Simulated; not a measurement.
## Work function of Ag(111): what the settings cost and change

Aim: the numerical settings behind the work function of Ag(111), with the cost of each.

Main program and level: unnamed code; plane-wave DFT, PBE, built-in PAW.

**What experiment says.**

“Anisotropic work function of elemental crystals” (2019, arxiv:1902.07811) quotes from earlier work for Ag (clean (111) face, a compiled value): work function (clean (111) face, a compiled value) 4.53 eV.

### Step 1. Set-up

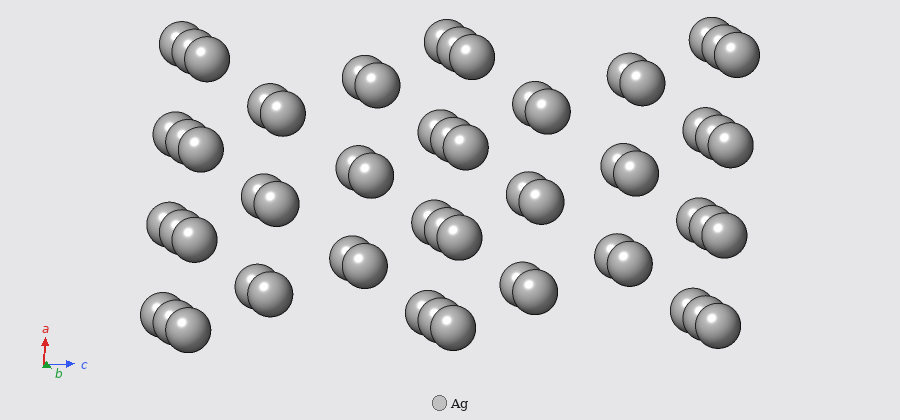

Start, viewed from the side, with the c axis across the page; silver light grey. 3×2×1 cells are drawn. Some periodic images of atoms are drawn too.

The cell holds 7 atoms: 7 Ag. Its edges and angles: a = 2.892 Å, b = 2.892 Å, c = 32.168 Å, α = 90.0°, β = 90.0°, γ = 60.0°. Vacuum lies along c.

### Step 2. Slab, setting cutoff 200 eV

A work function rests on the faint tail of the density, so the SCF threshold is tight. The cutoff is raised first; then mesh and smearing are varied at the default cutoff.

Input file input.yaml:

```yaml
crystal:
  lattice:
    - [2.8920667351, 0.0, 0.0]
    - [1.4460333675, 2.504603262, 0.0]
    - [0.0, 0.0, 32.1681756059]
  atoms:
    - { symbol: Ag, position: [0.0, 0.0, 0.2797796216] }
    - { symbol: Ag, position: [0.3333333333, 0.3333333333, 0.3531864144] }
    - { symbol: Ag, position: [0.6666666667, 0.6666666667, 0.4265932072] }
    - { symbol: Ag, position: [0.0, 0.0, 0.5] }
    - { symbol: Ag, position: [0.3333333333, 0.3333333333, 0.5734067928] }
    - { symbol: Ag, position: [0.6666666667, 0.6666666667, 0.6468135856] }
    - { symbol: Ag, position: [0.0, 0.0, 0.7202203784] }
kpoints:
  mp_grid: { grid: [16, 16, 1] }
hamiltonian:
  xc: pbe
scf:
  occupations: { method: fermi_dirac, width: 0.1 }
  convergence: { dr2_threshold: 1.0e-09 }
efield:
  axis: 3
  dipole_correction: true
  ramp_position: 0.97
  ramp_width: 0.06
basis:
  ecutwfc: "200 eV"
output:
  write_potential: true
  write_density: true
  volumetric_format: npy
  elf: true
```

Run with:

```console
$ dft run input.yaml --threads 2 --pin off --max-ram 3072MiB --backend cpu --events-out ev --progress --plain --runs-dir out
```

Numbers of over 12 decimals in the logs are rounded to 6 here.

What it wrote:

```text
Warning: basis.ecutwfc = 200 eV is below the records' recommended 420 eV, and the density's cutoff is lower with it unless basis.ecutrho_ratio is high enough to keep the records' density cutoff: compare with a run at a higher cutoff
Engine: dft, aarch64-unknown-linux-gnu
Pseudopotentials: kind: paw
Pseudopotential: Ag, paw, valence charge 19, recommended cutoff 420 eV (normal), Ag.paw
Functional definition: PBE
  parameter kappa = 0.804
  parameter beta = 0.066725
  exchange = pbe_x(kappa = kappa, mu = beta*pi^2/3)
  correlation = pbe_c(beta = beta)
Crystal: 7 atoms, lattice volume = 233.010 Å³
Basis set: ecut = 200 eV, 1509 PW (Γ)
Bands: 80, of which v1, the nominal top of the filled ones, is band 67 counted from 1 (66 counted from 0)
Symmetry: 6 space group operations
k-points: 30 of 256 (time reversal used)
Non-local potential: Ag, projectors of the file, l = 0: 3, l = 1: 2, l = 2: 2, l = 3: 1
PAW form: soft (Blöchl's): semilocal exchange-correlation on the pseudo side does not see the compensation charge
PAW one-centre angular grid: Ag, 590 points (default); XC on 64 Gauss nodes
Initial density: superposition of atomic densities (neutral atoms: chi_scale 0, normalization atom), corrected by the library's trained network
Initial wavefunctions: pseudopotential atomic-orbital guess
Functional: x = pbe(κ = 0.804, μ = 0.219515), c = pbe(β = 0.066725)
SCF iter   1: F=—  HF=-53066.702738 eV  |F-HF|=—  |Δ(HF+E_count)|=         —  Δρ=1.18e-1  dr2=1.69e1  ethr=1.77e-3  p=0.000 e·Å  D=3.51e-13 V/Å  ΔV_dip=-0.00 eV  dr2_dipole=2.05e-9  V_vac-E_F(+/−)=3.92/3.92 eV  ⟨swp⟩=6.6  Hψ=8931  notcnv=0  defer=70
efield: sawtooth ramp at fractional position 0.9700 (set: `efield.ramp_position`, or a place that a band, a saddle search or an elastic batch's reference lends), width 0.0600; the density the first Hamiltonian is built on has a dipole p = 0.000 e·Å; the dipole correction subtracts the counter field D = 3.51e-13 V/Å, which shifts the + side's vacuum level by -0.00 eV against the − side's; the planar-averaged density in the ramp window peaks in size at 1.8e-5 e/Å³
preconditioner: auto → LDOS  [metal: Δε(μ)=0.081 eV  Ē_g=9.397 eV  σ=0.100 eV  W_gap=0.19  n_scr=24 (ndim 8)  ℏωp=21.3 eV  f_vac=0.463  D(μ)=2.68/eV (n_scr^D=14)  β→1.0]
SCF iter   2: F=—  HF=-53068.335437 eV  |F-HF|=—  |Δ(HF+E_count)|=    1.63e0  Δρ=1.14e-1  dr2=2.47e1  ethr=1.77e-3  p=0.000 e·Å  D=2.01e-5 V/Å  ΔV_dip=-0.00 eV  dr2_dipole=8.36e-9  V_vac-E_F(+/−)=4.71/4.71 eV  ⟨swp⟩=3.0  Hψ=6460  notcnv=0  defer=130
SCF iter   3: F=—  HF=-53059.283472 eV  |F-HF|=—  |Δ(HF+E_count)|=    9.05e0  Δρ=8.03e-3  dr2=1.18e-1  ethr=1.77e-3  p=-0.000 e·Å  D=-3.08e-6 V/Å  ΔV_dip=0.00 eV  dr2_dipole=3.53e-9  V_vac-E_F(+/−)=4.83/4.83 eV  ⟨swp⟩=2.8  Hψ=5209  notcnv=0  defer=136
SCF iter   4: F=—  HF=-53059.256327 eV  |F-HF|=—  |Δ(HF+E_count)|=   2.71e-2  Δρ=2.48e-3  dr2=2.59e-2  ethr=8.85e-5  p=0.000 e·Å  D=1.52e-6 V/Å  ΔV_dip=-0.00 eV  dr2_dipole=2.57e-9  V_vac-E_F(+/−)=4.88/4.88 eV  ⟨swp⟩=2.1  Hψ=4093  notcnv=0  defer=136
SCF iter   5: F=—  HF=-53059.250497 eV  |F-HF|=—  |Δ(HF+E_count)|=   5.83e-3  Δρ=7.18e-4  dr2=1.22e-3  ethr=1.95e-5  p=-0.000 e·Å  D=-1.12e-6 V/Å  ΔV_dip=0.00 eV  dr2_dipole=4.74e-10  V_vac-E_F(+/−)=4.93/4.94 eV  ⟨swp⟩=2.0  Hψ=3409  notcnv=0  defer=136
SCF iter   6: F=—  HF=-53059.250259 eV  |F-HF|=—  |Δ(HF+E_count)|=   2.39e-4  Δρ=1.06e-4  dr2=5.37e-5  ethr=9.17e-7  p=-0.000 e·Å  D=-6.60e-7 V/Å  ΔV_dip=0.00 eV  dr2_dipole=4.63e-11  V_vac-E_F(+/−)=4.94/4.95 eV  ⟨swp⟩=2.0  Hψ=3585  notcnv=0  defer=136
SCF iter   7: F=—  HF=-53059.250268 eV  |F-HF|=—  |Δ(HF+E_count)|=   9.36e-6  Δρ=5.42e-5  dr2=8.04e-6  ethr=4.03e-8  p=-0.000 e·Å  D=-2.34e-7 V/Å  ΔV_dip=0.00 eV  dr2_dipole=4.33e-11  V_vac-E_F(+/−)=4.96/4.96 eV  ⟨swp⟩=2.3  Hψ=4004  notcnv=0  defer=136
SCF iter   8: F=—  HF=-53059.250259 eV  |F-HF|=—  |Δ(HF+E_count)|=   8.91e-6  Δρ=1.22e-5  dr2=3.08e-7  ethr=6.05e-9  p=-0.000 e·Å  D=-1.04e-7 V/Å  ΔV_dip=0.00 eV  dr2_dipole=1.08e-11  V_vac-E_F(+/−)=4.96/4.97 eV  ⟨swp⟩=2.0  Hψ=3519  notcnv=0  defer=136
SCF iter   9: F=—  HF=-53059.250259 eV  |F-HF|=—  |Δ(HF+E_count)|=   1.61e-7  Δρ=5.15e-6  dr2=6.42e-8  ethr=2.32e-10  p=-0.000 e·Å  D=-2.84e-8 V/Å  ΔV_dip=0.00 eV  dr2_dipole=1.93e-13  V_vac-E_F(+/−)=4.96/4.97 eV  ⟨swp⟩=2.1  Hψ=4147  notcnv=0  defer=136
SCF iter  10: F=—  HF=-53059.250259 eV  |F-HF|=—  |Δ(HF+E_count)|=   2.73e-9  Δρ=1.17e-6  dr2=4.16e-9  ethr=4.83e-11  p=-0.000 e·Å  D=-3.67e-9 V/Å  ΔV_dip=0.00 eV  dr2_dipole=3.44e-15  V_vac-E_F(+/−)=4.96/4.97 eV  ⟨swp⟩=2.0  Hψ=3578  notcnv=0  defer=136
SCF iter  11: F=-53059.250259 eV  HF=-53059.250259 eV  |F-HF|=4.58e-10  |Δ(HF+E_count)|=  9.75e-10  Δρ=3.33e-7  dr2=3.06e-10  ethr=1.00e-12  p=-0.000 e·Å  D=-1.56e-9 V/Å  ΔV_dip=0.00 eV  dr2_dipole=5.76e-16  V_vac-E_F(+/−)=4.96/4.97 eV  ⟨swp⟩=11.6  Hψ=8614  notcnv=0
WARN: efield: at this solve's end the planar-averaged density reaches 1.09e-4 e/Å³ inside the ramp window [0.9389, 0.0611] (bound 1e-5 e/Å³); the window's nearer edge stands 7.03 Å from this solve's nearest atom along the axis. Its work functions, free energy, forces, stress, dipole, levels and responses can be off, and this figure does not tell by how much. The cell may have no vacuum along `efield.axis`. A short vacuum, a low `basis.ecutwfc` or `basis.ecutrho_ratio` and negative occupations (`scf.occupations.method`) can put density there. See the manual's quickstart, § The vacuum guard
SCF 1 converged in 11 iterations: F = -53059.250259 eV  dr2 = 3.06e-10
  greatest PAW one-centre occupation: 1.043 electrons in one spin orbital (limit 2), on the Ag atom at site 6 (counted from 0), in its partial waves of l = 2
WARN: The output density's exchange-correlation potential varies sharply where the density is thin. Do not read a vacuum level from v_tot or v_xc, or from such a field of the output density. On a cell that repeats whose density bears no net charge and no dipole along the vacuum's axis use v_es (v_loc + v_h of the components); under efield.dipole_correction with no amplitude use v_es + v_field, which holds any externa [...]
SCF converged after 11 iterations
Free energy (F): -53059.250259 eV
Harris-Foulkes:  -53059.250259 eV  (|F-HF|=4.58e-10)
Internal energy: -53059.181768 eV  (E = F + TS)
E sigma→0 (E₀):  -53059.216014 eV
Entropy (-TS):   -0.068491 eV (-9.784 meV/atom)
Fermi energy:    6.674760 eV
Dipole field:    D = -0.000000 V/Å  (p = -0.000000 e·Å, saw-weighted, corrected)
Work function:   Φ+ = 4.9611 eV (in doubt: plateau slope 3.8e-2 eV/Å)   Φ− = 4.9671 eV (in doubt: plateau slope 3.4e-2 eV/Å)
Levels:          The Fermi level and band energies are counted from a zero that moves with the ramp; work functions are not
Vacuum region:   at the solve's end the planar-averaged density reaches 1.09e-4 e/Å³ inside the ramp window [0.9389, 0.0611] (bound 1e-5 e/Å³)
--- Per-component energies (eV) ---
  E_band       = -3224.425379
  E_kinetic    = 3936.747779
  E_local      = -299810.081782  (includes V_loc(G=0)·N_el)
  E_nonlocal   = 367.886887
  E_hartree    = 148427.808357
  E_xc         = -1340.665695
  E_vxc        = -1704.545631  (∫ρ·V_xc dr)
  E_paw        = -27263.300336  (= ΣΔE_a)
  E_vpaw       = -2870.087466  (= ΣTr[D̂ρ^β])
  E_aug_tail   = 0.037267  (compensation charges beyond the density's cutoff)
  E_efield     = 0.000000  (sawtooth field / dipole correction)
  E_vefield    = 0.000000  (∫n·V_field dr)
  E_ewald      = 122622.385755
  E_smearing   = -0.068491  (= −TS)
  E_closure    = 0.000000  (closes the sum)
  Σ components = -53059.250259   (vs F -53059.250259, Δ=0.00e0)
--- Band table (eV; the first three rows and the last of 30) ---
  k-point 0: bands = [... 63 lower, 3.0405, 3.0405, 3.1100, 3.1100, 3.3352, 4.7314, 6.3086, 6.8704, ... 9 higher]
  k-point 1: bands = [... 63 lower, 2.8642, 2.9822, 2.9999, 3.0071, 3.6684, 4.9445, 6.4791, 7.0888, ... 9 higher]
  k-point 2: bands = [... 63 lower, 2.8710, 3.0373, 3.0713, 3.2898, 4.1878, 5.4547, 6.9511, 7.7245, ... 9 higher]
  k-point 29: bands = [... 63 lower, 8.8928, 9.2730, 9.8416, 10.4332, 10.4863, 10.6422, 10.9123, 10.9605, ... 9 higher]
```

It took 15 s on 2 threads of Arm Neoverse V2, shared host; peak memory 0.45 GiB; 29 s of CPU time.

Numbers from this step:

| Item | Value |
| --- | --- |
| energy at zero smearing | -53059.2160 eV |
| work function, upper face | 4.961 eV |

Running mean over 2.361 Å of the planar mean; the ramp of the sawtooth is left out. Electron's electrostatic potential energy less the Fermi level against z:

| z (Å) | electron's electrostatic potential energy less the Fermi level (eV) |
| --- | --- |
| 4 | 4.84 |
| 6 | 4.56 |
| 8 | -2.29 |
| 10 | -6.19 |
| 12 | -6.24 |
| 14 | -6.20 |
| 16 | -6.23 |
| 18 | -6.20 |
| 20 | -6.23 |
| 22 | -6.20 |
| 24 | -3.41 |
| 26 | 4.50 |
| 28 | 4.82 |

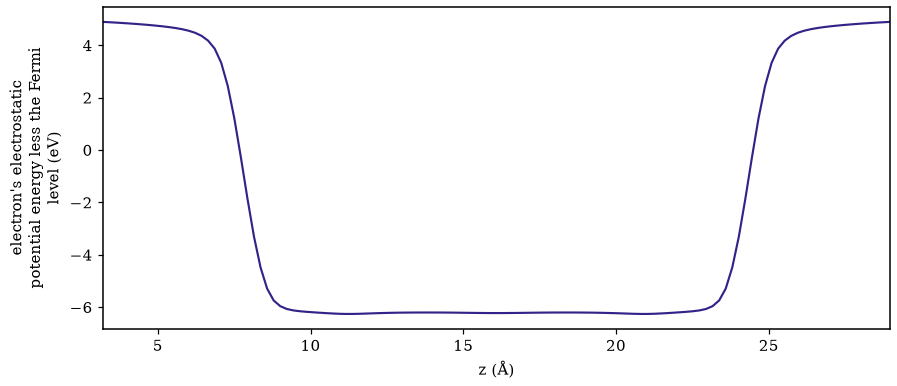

Electron's electrostatic potential energy less the Fermi level against z.

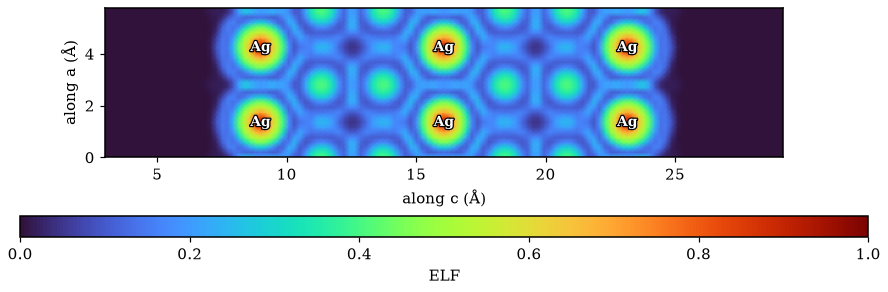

ELF in the ca plane at fractional y = 0.000, with atoms of Ag within 0.2 Å of it. It is the smooth field of the valence electrons, not physical close to the nuclei. The map starts off the cell's origin, so that atoms lie inside it. The far vacuum is left out of the map.

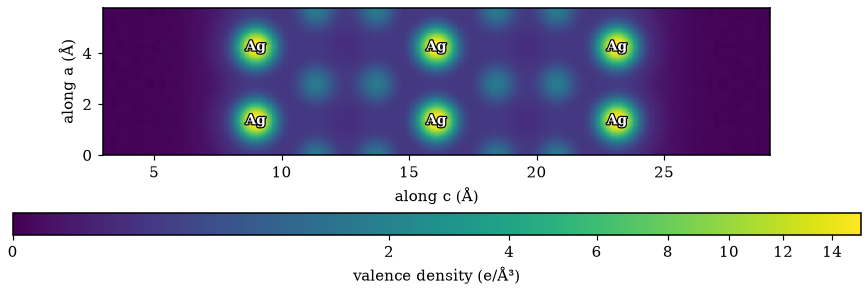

Valence density in the ca plane at fractional y = 0.000, with atoms of Ag within 0.2 Å of it. It is the smooth field of the valence electrons, not physical close to the nuclei. The map starts off the cell's origin, so that atoms lie inside it. The colour scale is stretched toward low values. The far vacuum is left out of the map.

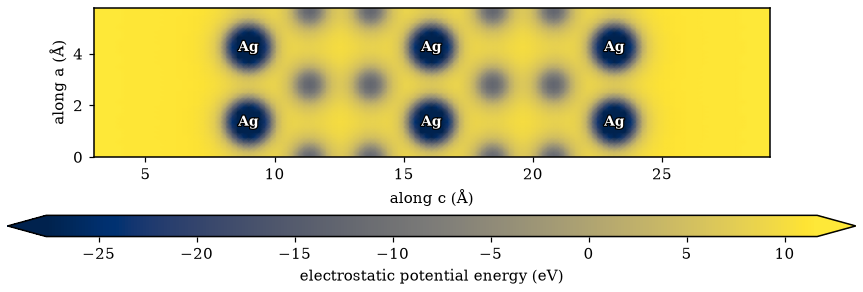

Electrostatic potential energy in the ca plane at fractional y = 0.000, with atoms of Ag within 0.2 Å of it. With pseudopotentials it is smooth inside the atoms' cores, unlike the true potential. The map starts off the cell's origin, so that atoms lie inside it. The far vacuum is left out of the map.

The work function is 4.961 eV. The program marks this work function as in doubt.

### Step 3. Run

input.yaml, as its differences from that of step 2:

```diff
@@ -26,3 +26,3 @@
 basis:
-  ecutwfc: "200 eV"
+  ecutwfc: "300 eV"
 output:
@@ -31,2 +31 @@
   volumetric_format: npy
-  elf: true
```

What it wrote:

```text
[...]
Crystal: 7 atoms, lattice volume = 233.010 Å³
Basis set: ecut = 300 eV, 2677 PW (Γ)
Bands: 80, of which v1, the nominal top of the filled ones, is band 67 counted from 1 (66 counted from 0)
Symmetry: 6 space group operations
k-points: 30 of 256 (time reversal used)
[...]
k-point 0: bands = [... 63 lower, 3.4459, 3.6322, 3.6322, 3.7382, 3.7382, 4.7522, 6.3216, 6.8076, ... 9 higher]
  k-point 1: bands = [... 63 lower, 3.4485, 3.5662, 3.6355, 3.7461, 3.9211, 5.0374, 6.5144, 7.0584, ... 9 higher]
  k-point 2: bands = [... 63 lower, 3.4536, 3.6431, 3.6514, 3.7579, 4.4106, 5.5879, 7.0119, 7.7084, ... 9 higher]
  k-point 29: bands = [... 63 lower, 8.9947, 9.3399, 9.8924, 10.4671, 10.5667, 10.7157, 11.0166, 11.0685, ... 9 higher]
[key lines of the parts left out:]
SCF converged after 9 iterations
Free energy (F): -53132.424113 eV
Fermi energy:    6.745432 eV
Dipole field:    D = 0.000000 V/Å  (p = 0.000000 e·Å, saw-weighted, corrected)
Work function:   Φ+ = 4.4533 eV   Φ− = 4.4534 eV
```

Elapsed: 23 s, on 2 threads; peak memory 0.6 GiB; 46 s of CPU time.

The work function is 4.453 eV, -0.508 eV from the run “cutoff 200 eV”, at 1.6 times its CPU time.

### Step 4. Slab

input.yaml, as its differences from that of step 3:

```diff
@@ -26,3 +26,3 @@
 basis:
-  ecutwfc: "300 eV"
+  ecutwfc: "420 eV"
 output:
```

What it wrote:

```text
[...]
Crystal: 7 atoms, lattice volume = 233.010 Å³
Basis set: ecut = 420 eV, 4547 PW (Γ)
Bands: 80, of which v1, the nominal top of the filled ones, is band 67 counted from 1 (66 counted from 0)
Symmetry: 6 space group operations
k-points: 30 of 256 (time reversal used)
[...]
k-point 0: bands = [... 63 lower, 3.4702, 3.6568, 3.6568, 3.7653, 3.7653, 4.7545, 6.3223, 6.8056, ... 9 higher]
  k-point 1: bands = [... 63 lower, 3.4721, 3.5887, 3.6599, 3.7700, 3.9356, 5.0420, 6.5158, 7.0561, ... 9 higher]
  k-point 2: bands = [... 63 lower, 3.4757, 3.6676, 3.6690, 3.7826, 4.4228, 5.5934, 7.0138, 7.7069, ... 9 higher]
  k-point 29: bands = [... 63 lower, 8.9941, 9.3364, 9.8876, 10.4614, 10.5605, 10.7100, 11.0104, 11.0625, ... 9 higher]
[key lines of the parts left out:]
SCF converged after 9 iterations
Free energy (F): -53133.173440 eV
Fermi energy:    6.747241 eV
Dipole field:    D = -0.000001 V/Å  (p = -0.000001 e·Å, saw-weighted, corrected)
Work function:   Φ+ = 4.4504 eV   Φ− = 4.4504 eV
```

Run time: 32 s. Hardware: 2 threads; peak memory 0.83 GiB.

The work function is 4.450 eV, -0.511 eV from the run “cutoff 200 eV”, at 2.2 times its CPU time.

### Step 5. Run

input.yaml, as its differences from that of step 4:

```diff
@@ -26,3 +26,3 @@
 basis:
-  ecutwfc: "420 eV"
+  ecutwfc: "600 eV"
 output:
```

What it wrote:

```text
[...]
Crystal: 7 atoms, lattice volume = 233.010 Å³
Basis set: ecut = 600 eV, 7707 PW (Γ)
Bands: 80, of which v1, the nominal top of the filled ones, is band 67 counted from 1 (66 counted from 0)
Symmetry: 6 space group operations
k-points: 30 of 256 (time reversal used)
[...]
k-point 0: bands = [... 63 lower, 3.4695, 3.6562, 3.6562, 3.7647, 3.7647, 4.7543, 6.3221, 6.8054, ... 9 higher]
  k-point 1: bands = [... 63 lower, 3.4714, 3.5880, 3.6592, 3.7694, 3.9351, 5.0418, 6.5155, 7.0558, ... 9 higher]
  k-point 2: bands = [... 63 lower, 3.4751, 3.6670, 3.6685, 3.7820, 4.4224, 5.5931, 7.0135, 7.7066, ... 9 higher]
  k-point 29: bands = [... 63 lower, 8.9938, 9.3361, 9.8872, 10.4611, 10.5601, 10.7097, 11.0101, 11.0622, ... 9 higher]
[key lines of the parts left out:]
SCF converged after 9 iterations
Free energy (F): -53133.186591 eV
Fermi energy:    6.746937 eV
Dipole field:    D = -0.000000 V/Å  (p = -0.000000 e·Å, saw-weighted, corrected)
Work function:   Φ+ = 4.4501 eV   Φ− = 4.4501 eV
```

Wall time 58 s (2 threads); peak memory 1.2 GiB; 1.9 min of CPU time.

The work function is 4.450 eV, -0.000 eV from the run “cutoff 420 eV”, at 1.8 times its CPU time.

### Step 6. Slab

input.yaml, as its differences from that of step 5:

```diff
@@ -14,3 +14,3 @@
 kpoints:
-  mp_grid: { grid: [16, 16, 1] }
+  mp_grid: { grid: [3, 3, 1] }
 hamiltonian:
@@ -25,4 +25,2 @@
   ramp_width: 0.06
-basis:
-  ecutwfc: "600 eV"
 output:
```

What it wrote:

```text
[...]
Crystal: 7 atoms, lattice volume = 233.010 Å³
Basis set: ecut = 420 eV, 4547 PW (Γ)
Bands: 80, of which v1, the nominal top of the filled ones, is band 67 counted from 1 (66 counted from 0)
Symmetry: 6 space group operations
k-points: 3 of 9 (time reversal used)
[...]
Work function:   Φ+ = 4.6243 eV   Φ− = 4.6243 eV
[...]
--- Band table (eV) ---
  k-point 0: bands = [... 63 lower, 3.5577, 3.8179, 3.8179, 3.8489, 3.8489, 4.7792, 6.4079, 6.8712, ... 9 higher]
  k-point 1: bands = [... 63 lower, 3.9545, 4.0547, 4.5104, 5.4656, 6.6688, 8.0763, 9.6197, 11.0843, ... 9 higher]
  k-point 2: bands = [... 63 lower, 10.0039, 10.0039, 10.0045, 10.2981, 10.5156, 10.5156, 11.0774, 11.0774, ... 9 higher]
[key lines of the parts left out:]
SCF converged after 11 iterations
Free energy (F): -53134.728710 eV
Fermi energy:    6.482084 eV
Dipole field:    D = -0.000000 V/Å  (p = -0.000000 e·Å, saw-weighted, corrected)
```

Wall time 3.8 s (2 threads); peak memory 0.47 GiB.

The work function is 4.624 eV, +0.174 eV from the run “cutoff 420 eV”, at 0.11 times its CPU time.

### Step 7. Slab

input.yaml, as its differences from that of step 6:

```diff
@@ -14,3 +14,3 @@
 kpoints:
-  mp_grid: { grid: [3, 3, 1] }
+  mp_grid: { grid: [5, 5, 1] }
 hamiltonian:
```

What it wrote:

```text
[...]
Crystal: 7 atoms, lattice volume = 233.010 Å³
Basis set: ecut = 420 eV, 4547 PW (Γ)
Bands: 80, of which v1, the nominal top of the filled ones, is band 67 counted from 1 (66 counted from 0)
Symmetry: 6 space group operations
k-points: 5 of 25 (time reversal used)
[...]
k-point 0: bands = [... 63 lower, 3.4929, 3.6972, 3.6972, 3.7585, 3.7585, 4.7418, 6.3524, 6.8200, ... 9 higher]
  k-point 1: bands = [... 63 lower, 3.4958, 3.7085, 3.7881, 4.0688, 5.0672, 6.3620, 7.8488, 8.7964, ... 9 higher]
  k-point 2: bands = [... 63 lower, 4.8677, 5.2310, 5.6679, 6.4695, 7.5788, 8.8810, 10.1559, 11.1412, ... 9 higher]
  k-point 4: bands = [... 63 lower, 8.2688, 8.4263, 8.6524, 8.9534, 9.3296, 9.7055, 10.0106, 10.7857, ... 9 higher]
[key lines of the parts left out:]
SCF converged after 10 iterations
Free energy (F): -53133.558155 eV
Fermi energy:    6.515577 eV
Dipole field:    D = -0.000001 V/Å  (p = -0.000002 e·Å, saw-weighted, corrected)
Work function:   Φ+ = 4.6842 eV   Φ− = 4.6842 eV
```

Wall time 6 s (2 threads); peak memory 0.49 GiB; 12 s of CPU time.

The work function is 4.684 eV, +0.234 eV from the run “cutoff 420 eV”, at 0.18 times its CPU time.

(Part 1 of 2 ends here.)

[Logs are printed without paths, hosts, clocks, repeated set-up lines and the standing remarks that a program may print on its own settings, such as how far it seeks lower states.]

[Hosts, paths, dates, database ids (printed as entryN), source tags and the programs' standing remarks are cut or masked in the printed files.]

[Maps of the electrostatic potential energy from the program leave out the sawtooth potential of an applied field or a dipole correction, so their vacuum need not be flat; planar profiles and work functions include it.]
